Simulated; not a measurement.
# BaAu₂ seen along its three axes

BaAu₂ (space group P6/mmm, No. 191), with a = 4.835 Å and c = 4.211 Å. This is the relaxed structure, by r²SCAN.

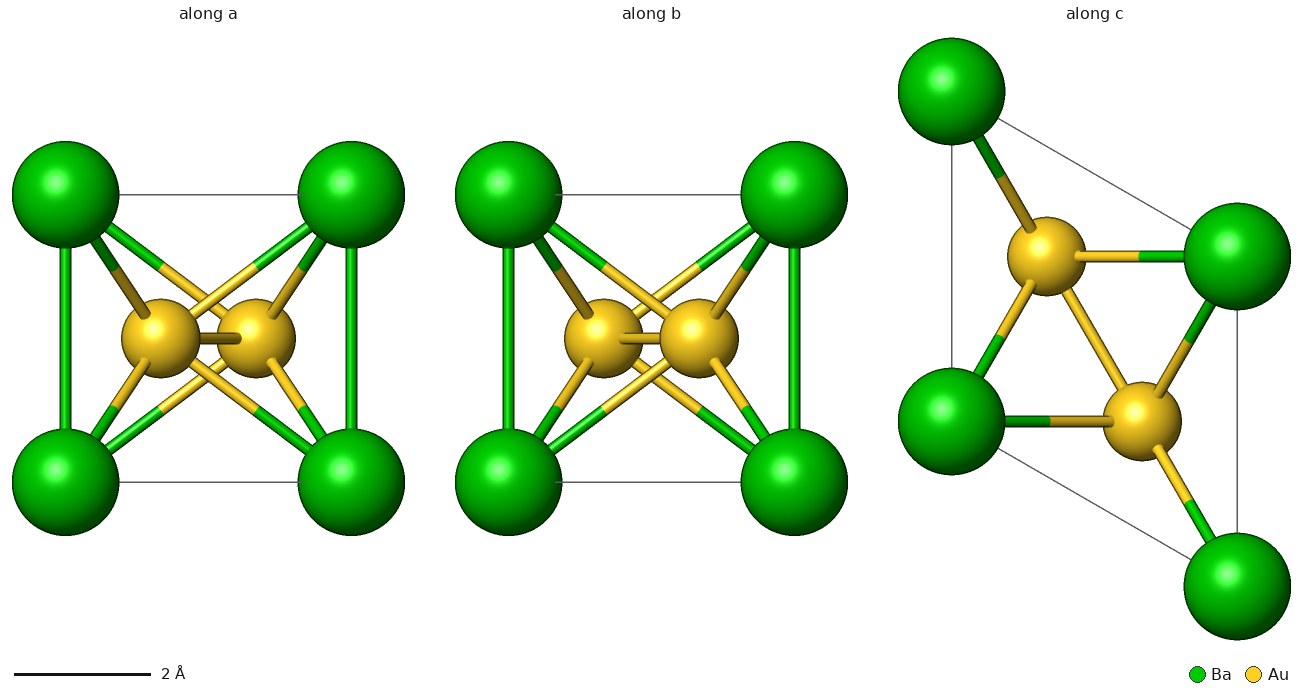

Down c the outline of the cell is a rhombus with angles of 60° and 120°, 4.83 Å on a side. The other two views show the cell's height c = 4.21 Å.

Atoms that lie behind one another merge in such a view: the 10 balls drawn show at 6 places down a, 6 places down b and 6 places down c.

The run says nothing on whether this crystal structure is the stable one.

Measured cost: 64 s on 1 thread of Arm Neoverse V1, shared host (cell relaxation, r2SCAN, BaAu2, 3 atoms, k-mesh 9×9×9, cutoff 500 eV).
